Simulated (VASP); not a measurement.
**Optical-spectrum calculation, with input and output: KBr (part 1 of 3)**

The run: optical-spectrum calculation of KBr (Fm-3m, 2 atoms in the cell). Method and program: Kohn-Sham DFT of a periodic cell, AM05 with D4, VASP PAW PBE potentials, recommended, no spin polarisation (VASP 6.6.1).

The structure derives from an entry of the Crystallography Open Database. The geometry was changed: volume scaled by 1.08.

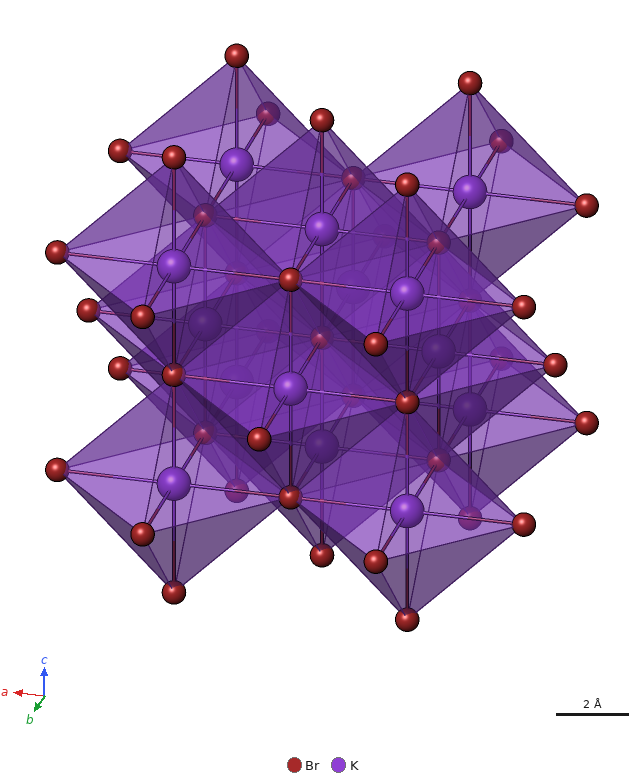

Figure 1. The structure (polyhedral view of the cell 4 times as large as that of the calculation, set on its symmetry axes, seen at an oblique angle; polyhedra are completed across the faces of the cell).

### INCAR
```
PREC = Accurate
ENCUT = 300
EDIFF = 1E-6
ISMEAR = -5
SIGMA = 0.05
LREAL = False
LASPH = True
NELM = 60
ALGO = Normal
ISIF = 2
LWAVE = False
LCHARG = False
GGA = AM
IVDW = 13
LOPTICS = True
NBANDS = 40
NEDOS = 2000
CSHIFT = 0.05
```

### KPOINTS
```
regular mesh
0
Gamma
  7 7 7
```

### POSCAR
```
KBr
1.0
    0.0000000000      3.3857523744      3.3857523744
    3.3857523744      0.0000000000      3.3857523744
    3.3857523744      3.3857523744      0.0000000000
Br K
1 1
Direct
    0.5000000000      0.5000000000      0.5000000000
    0.0000000000      0.0000000000      0.0000000000
```

Machine: 1 thread of AMD EPYC (Zen 5), 450 GiB of memory available, shared host.

Launch command:
```bash
cat potpaw_PBE.64/Br/POTCAR potpaw_PBE.64/K_sv/POTCAR > POTCAR
mpirun -np 1 vasp_std > vasp.out
```

### OSZICAR
```
N       E                     dE             d eps       ncg     rms          rms(c)
DAV:   1     0.860121482491E+02    0.86012E+02   -0.38171E+03  1616   0.227E+02
DAV:   2    -0.293763262813E+01   -0.88950E+02   -0.83754E+02  2000   0.951E+01
DAV:   3    -0.622808497666E+01   -0.32905E+01   -0.32591E+01  2072   0.163E+01
DAV:   4    -0.631497688742E+01   -0.86892E-01   -0.86828E-01  2128   0.213E+00
DAV:   5    -0.631531538961E+01   -0.33850E-03   -0.33849E-03  2032   0.119E-01    0.282E+00
DAV:   6    -0.612449132460E+01    0.19082E+00   -0.44997E-02  1920   0.872E-01    0.206E+00
DAV:   7    -0.611889805655E+01    0.55933E-02   -0.44853E-02  1992   0.699E-01    0.100E+00
DAV:   8    -0.613218133925E+01   -0.13283E-01   -0.86303E-03  1880   0.303E-01    0.984E-02
DAV:   9    -0.613376705910E+01   -0.15857E-02   -0.61391E-04  2016   0.851E-02    0.836E-02
DAV:  10    -0.613448346392E+01   -0.71640E-03   -0.50904E-04  1784   0.608E-02    0.139E-02
DAV:  11    -0.613451095617E+01   -0.27492E-04   -0.17850E-05  2032   0.113E-02    0.714E-03
DAV:  12    -0.613451846583E+01   -0.75097E-05   -0.49914E-06  1784   0.593E-03    0.275E-03
DAV:  13    -0.613451935848E+01   -0.89265E-06   -0.10724E-06  1944   0.272E-03
   1 F= -.62735195E+01 E0= -.62735195E+01  d E =0.000000E+00
 imaginary and real dielectric function
```

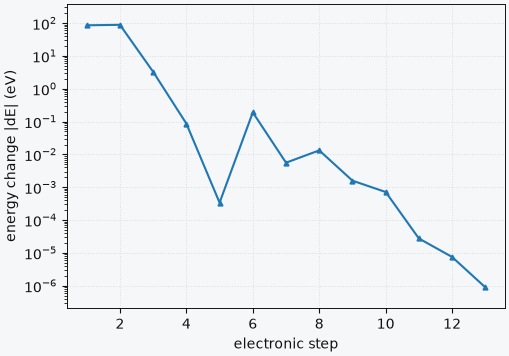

Figure 2. Convergence of the self-consistent field: energy change |dE| against the electronic step. It takes 13 electronic steps. The density is held fixed in the first few steps, and dE rises again when its update begins.

### Parts of OUTCAR
```
PREC = Accurate
   ENCUT = 300
   EDIFF = 1E-6
   ISMEAR = -5
   LREAL = False
   LASPH = True
   NELM = 60
   ISIF = 2
   GGA = AM
   IVDW = 13

 ion  position               nearest neighbor table
   1  0.500  0.500  0.500-
   2  0.000  0.000  0.000-

  LATTYP: Found a face centered cubic cell.
 ALAT       =     6.7715047488

  Lattice vectors:

 A1 = (   0.0000000000,   3.3857523744,   3.3857523744)
 A2 = (   3.3857523744,   0.0000000000,   3.3857523744)
 A3 = (   3.3857523744,   3.3857523744,   0.0000000000)

Analysis of symmetry for initial positions (statically):
=====================================================================
 Subroutine PRICEL returns:
 Original cell was already a primitive cell.

 Routine SETGRP: Setting up the symmetry group for a
 face centered cubic supercell.

 Subroutine GETGRP returns: Found 48 space group operations
 (whereof 48 operations were pure point group operations)
 out of a pool of 48 trial point group operations.

The static configuration has the point symmetry O_h .

Analysis of symmetry for dynamics (positions and initial velocities):
=====================================================================
 Subroutine PRICEL returns:
 Original cell was already a primitive cell.

 Routine SETGRP: Setting up the symmetry group for a
 face centered cubic supercell.

 Subroutine GETGRP returns: Found 48 space group operations
 (whereof 48 operations were pure point group operations)
 out of a pool of 48 trial point group operations.

The dynamic configuration has the point symmetry O_h .

 Subroutine INISYM returns: Found 48 space group operations
 (whereof 48 operations are pure point group operations),
 and found     1 'primitive' translations

----------------------------------------------------------------------------------------

                                     Primitive cell

  volume of cell :      77.6239

  direct lattice vectors                    reciprocal lattice vectors
     0.000000000  3.385752374  3.385752374    -0.147677664  0.147677664  0.147677664
     3.385752374  0.000000000  3.385752374     0.147677664 -0.147677664  0.147677664
     3.385752374  3.385752374  0.000000000     0.147677664  0.147677664 -0.147677664

  length of vectors
     4.788176927  4.788176927  4.788176927     0.255785216  0.255785216  0.255785216

  position of ions in fractional coordinates (direct lattice)
     0.500000000  0.500000000  0.500000000
     0.000000000  0.000000000  0.000000000

  ion indices of the primitive-cell ions
   primitive index   ion index
                 1           1
                 2           2

----------------------------------------------------------------------------------------

 KPOINTS: regular mesh

Automatic generation of k-mesh.
 Grid dimensions read from file:
 generate k-points for:    7    7    7

 Generating k-lattice:

  Cartesian coordinates                     Fractional coordinates (reciprocal lattice)
    -0.021096809  0.021096809  0.021096809     0.142857143  0.000000000  0.000000000
     0.021096809 -0.021096809  0.021096809     0.000000000  0.142857143  0.000000000
     0.021096809  0.021096809 -0.021096809     0.000000000  0.000000000  0.142857143

  Length of vectors
     0.036540745  0.036540745  0.036540745

  Shift w.r.t. Gamma in fractional coordinates (k-lattice)
     0.000000000  0.000000000  0.000000000

 TETIRR: Found     58 inequivalent tetrahedra from     2058

 Subroutine IBZKPT returns following result:
 ===========================================

 Found     20 irreducible k-points:

 Following reciprocal coordinates:
            Coordinates               Weight
  0.000000  0.000000  0.000000      1.000000
  0.142857  0.000000  0.000000      8.000000
  0.285714  0.000000  0.000000      8.000000
  0.428571  0.000000  0.000000      8.000000
  0.142857  0.142857  0.000000      6.000000
  0.285714  0.142857  0.000000     24.000000
  0.428571  0.142857  0.000000     24.000000
 -0.428571  0.142857  0.000000     24.000000
 -0.285714  0.142857  0.000000     24.000000
 -0.142857  0.142857  0.000000     12.000000
  0.285714  0.285714  0.000000      6.000000
  0.428571  0.285714  0.000000     24.000000
 -0.428571  0.285714  0.000000     24.000000
 -0.285714  0.285714  0.000000     12.000000
  0.428571  0.428571  0.000000      6.000000
 -0.428571  0.428571  0.000000     12.000000
  0.428571  0.285714  0.142857     24.000000
 -0.428571  0.285714  0.142857     48.000000
 -0.428571  0.428571  0.142857     24.000000
 -0.285714  0.428571  0.142857     24.000000
   k-points           NKPTS =     20   k-points in BZ     NKDIM =     20   number of bands    NBANDS=     40
   number of dos      NEDOS =   2000   number of ions     NIONS =      2
   total plane-waves  NPLWV =  21952
   dimension x,y,z NGX =    28 NGY =   28 NGZ =   28
   dimension x,y,z NGXF=    56 NGYF=   56 NGZF=   56
   ions per type =               1   1
   NGX,Y,Z   is equivalent  to a cutoff of   9.72,  9.72,  9.72 a.u.
   NGXF,Y,Z  is equivalent  to a cutoff of  19.44, 19.44, 19.44 a.u.
 SYSTEM =  unknown system
   PREC   = accura    normal or accurate (medium, high low for compatibility)
   ISTART =      0    job   : 0-new  1-cont  2-samecut
   ICHARG =      2    charge: 1-file 2-atom 10-const
   ISPIN  =      1    spin polarized calculation?
   LNONCOLLINEAR =      F non collinear calculations
   LSORBIT =      F    spin-orbit coupling
   LASPH  =      T    aspherical Exc in radial PAW
   ENCUT  =  300.0 eV  22.05 Ry    4.70 a.u.   6.76  6.76  6.76*2*pi/ulx,y,z
   NELM   =     60;   NELMIN=  2; NELMDL= -5     # of ELM steps
   EDIFF  = 0.1E-05   stopping-criterion for ELM
   LREAL  =      F    real-space projection
   EDIFFG = 0.1E-04   stopping-criterion for IOM
   NSW    =      0    number of steps for IOM
   IBRION =     -1    ionic relax: 0-MD 1-quasi-New 2-CG
   NFREE  =      0    steps in history (QN), initial steepest desc. (CG)
   ISIF   =      2    stress and relaxation
   ISYM   =      2    0-nonsym 1-usesym 2-fastsym
   POTIM  = 0.5000    time-step for ionic-motion
   TEBEG  =    0.0;   TEEND  =   0.0 temperature during run
   PSTRESS=    0.0 pullay stress
   NELECT =      16.0000    total number of electrons
   NUPDOWN=      -1.0000    fix difference up-down
   EMIN   =  10.00;   EMAX   =-10.00  energy-range for DOS
   EFERMI =   0.00;   METHOD = LEGACY
   ISMEAR =    -5;   SIGMA  =   0.05  broadening in eV -4-tet -1-fermi 0-gaus
   EFERMI_NEDOS =   21; number of points for ismear=-14 and -15
   IALGO  =     38    algorithm
   IMIX   =      4    mixing-type and parameters
     AMIX     =   0.40;   BMIX     =  1.00
     AMIX_MAG =   1.60;   BMIX_MAG =  1.00
  volume/ion in A,a.u.               =      38.81       261.92
  Fermi-wavevector in a.u.,A,eV,Ry     =   0.967052  1.827462 12.724015  0.935189
  Thomas-Fermi vector in A             =   2.096905
   LORBIT       =      0    0 simple, 1 ext, 2 COOP (PROOUT), +10 PAW based schemes
   GGA     = AM    functional components
   LHFCALC =     F    Hartree Fock is set to
   AEXX    =    0.0000 exact exchange contribution
   IVDW    =    13    specifies the selected vdW correction
   VDW_S6         =  1.00000000  s6, scaling of the dipole-dipole dispersion
   VDW_S8         =  1.71885838  s8, scaling of the dipole-quadrupole dispersion
   VDW_A1         =  0.47901431  a1, scaling of the critical radii
   VDW_A2         =  5.96771581  a2, offset of the critical radii
   VDW_S9         =  1.00000000  s9, scaling of the three-body dispersion
   VDW_RADIUS     = 31.75063494  two-body interaction cutoff (in Angstroms)
   VDW_CNRADIUS   = 15.87531747  CN, coordination number cutoff (in Angstroms)
   LEPSILON=     F    determine dielectric tensor
   LRPA    =     F    only Hartree local field effects (RPA)
 non-spin polarized calculation
 Fermi weights with tetrahedron method with Bloechl corrections
  energy-cutoff  :      300.00
  volume of cell :       77.62
 maximum number of plane-waves:       941
   NGX = 13   NGY = 13   NGZ = 13

 number of electron      16.0000004 magnetization

 Free energy of the ion-electron system (eV)
  ---------------------------------------------------
  ext. energy  EPLUGINS =         0.00000000
  ---------------------------------------------------
  free energy    TOTEN  =        -6.13451936 eV

  energy without entropy =       -6.13451936  energy(sigma->0) =       -6.13451936

 E-fermi :  -1.9820     XC(G=0):  -6.9867     alpha+bet : -5.9401

 val. band max:       -2.0054961349   @ k =   0.0000   0.0000   0.0000
 cond. band min:       2.3039748266   @ k =   0.0000   0.0000   0.0000
 fundamental gap:      4.3094709616
 Fermi energy:        -1.9820161391

 k-point     1 :       0.0000    0.0000    0.0000
  band No.  band energies     occupation
      1     -29.8206      2.00000
      2     -14.2008      2.00000
      3     -13.3946      2.00000
      4     -13.3946      2.00000
      5     -13.3946      2.00000
      6      -2.0055      2.00000
      7      -2.0055      2.00000
      8      -2.0055      2.00000
      9       2.3040      0.00000
     10       5.6024      0.00000
     11       5.6024      0.00000
     12       5.6024      0.00000
     13       6.3321      0.00000
     14       6.3321      0.00000
     15       9.5181      0.00000
     16      12.6228      0.00000
     17      12.6228      0.00000
     18      12.6228      0.00000
     19      13.0092      0.00000
     20      13.0092      0.00000

 k-point     2 :       0.1429    0.0000    0.0000
  band No.  band energies     occupation
      1     -29.8199      2.00000
      2     -14.2367      2.00000
      3     -13.3952      2.00000
      4     -13.3952      2.00000
      5     -13.3482      2.00000
      6      -2.2475      2.00000
      7      -2.0605      2.00000
      8      -2.0605      2.00000
      9       2.7633      0.00000
     10       5.4839      0.00000
     11       5.8244      0.00000
     12       5.8244      0.00000
     13       6.5664      0.00000
     14       6.5664      0.00000
     15      10.1400      0.00000
     16      11.2165      0.00000
     17      11.6805      0.00000
     18      11.6805      0.00000
     19      12.9491      0.00000
     20      12.9491      0.00000

 k-point     3 :       0.2857    0.0000    0.0000
  band No.  band energies     occupation
      1     -29.8184      2.00000
      2     -14.3063      2.00000
      3     -13.3970      2.00000
      4     -13.3970      2.00000
      5     -13.2554      2.00000
      6      -2.6924      2.00000
      7      -2.1786      2.00000
      8      -2.1786      2.00000
      9       3.7317      0.00000
     10       5.4906      0.00000
     11       6.4328      0.00000
     12       6.4328      0.00000
     13       7.1991      0.00000
     14       7.1991      0.00000
     15       9.4893      0.00000
     16      10.2644      0.00000
     17      10.2644      0.00000
     18      11.7507      0.00000
     19      12.3573      0.00000
     20      12.3573      0.00000

 k-point     4 :       0.4286    0.0000    0.0000
  band No.  band energies     occupation
      1     -29.8171      2.00000
      2     -14.3545      2.00000
      3     -13.3985      2.00000
      4     -13.3985      2.00000
      5     -13.1887      2.00000
      6      -2.9888      2.00000
      7      -2.2685      2.00000
      8      -2.2685      2.00000
      9       4.4061      0.00000
     10       5.8908      0.00000
     11       7.2790      0.00000
     12       7.2790      0.00000
     13       7.8393      0.00000
     14       7.8393      0.00000
     15       8.5842      0.00000
     16       9.0639      0.00000
     17       9.0640      0.00000
     18      11.5367      0.00000
     19      11.5367      0.00000
     20      11.5529      0.00000

 k-point     5 :       0.1429    0.1429    0.0000
  band No.  band energies     occupation
      1     -29.8197      2.00000
      2     -14.2370      2.00000
      3     -13.3991      2.00000
      4     -13.3991      2.00000
      5     -13.3404      2.00000
      6      -2.3135      2.00000
      7      -2.0634      2.00000
      8      -2.0634      2.00000
      9       2.8757      0.00000
     10       5.1521      0.00000
     11       6.0629      0.00000
     12       6.0629      0.00000
     13       6.4701      0.00000
     14       6.7833      0.00000
     15      10.3386      0.00000
     16      10.9643      0.00000
     17      11.3063      0.00000
     18      11.3063      0.00000
     19      12.8060      0.00000
     20      14.1452      0.00000

 [... the levels of 14 k-points are left out ...]

 k-point    20 :      -0.2857    0.4286    0.1429
  band No.  band energies     occupation
      1     -29.8159      2.00000
      2     -14.2214      2.00000
      3     -13.4424      2.00000
      4     -13.4253      2.00000
      5     -13.3050      2.00000
      6      -2.5923      2.00000
      7      -2.5586      2.00000
      8      -2.3667      2.00000
      9       5.0348      0.00000
     10       5.7008      0.00000
     11       6.0446      0.00000
     12       6.7431      0.00000
     13       8.1765      0.00000
     14       8.2475      0.00000
     15       8.8619      0.00000
     16       9.2741      0.00000
     17       9.4590      0.00000
     18      11.6417      0.00000
     19      12.0088      0.00000
     20      12.5724      0.00000
 [bands above 20 left out]

------------------------ aborting loop because EDIFF is reached ----------------------------------------

  DFT-D4 for vdW energy calculation

  Edisp (eV):   -0.13900

  FORCE on cell =-STRESS in cart. coord.  units (eV):
  Direction    XX          YY          ZZ          XY          YZ          ZX
  --------------------------------------------------------------------------------------
  -------------------------------------------------------------------------------------
  Total      -0.42870    -0.42870    -0.42870    -0.00000     0.00000     0.00000
  in kB      -8.84839    -8.84839    -8.84839    -0.00000     0.00000     0.00000
  external pressure =       -8.85 kB  Pullay stress =        0.00 kB

 VOLUME and BASIS-vectors are now :
```
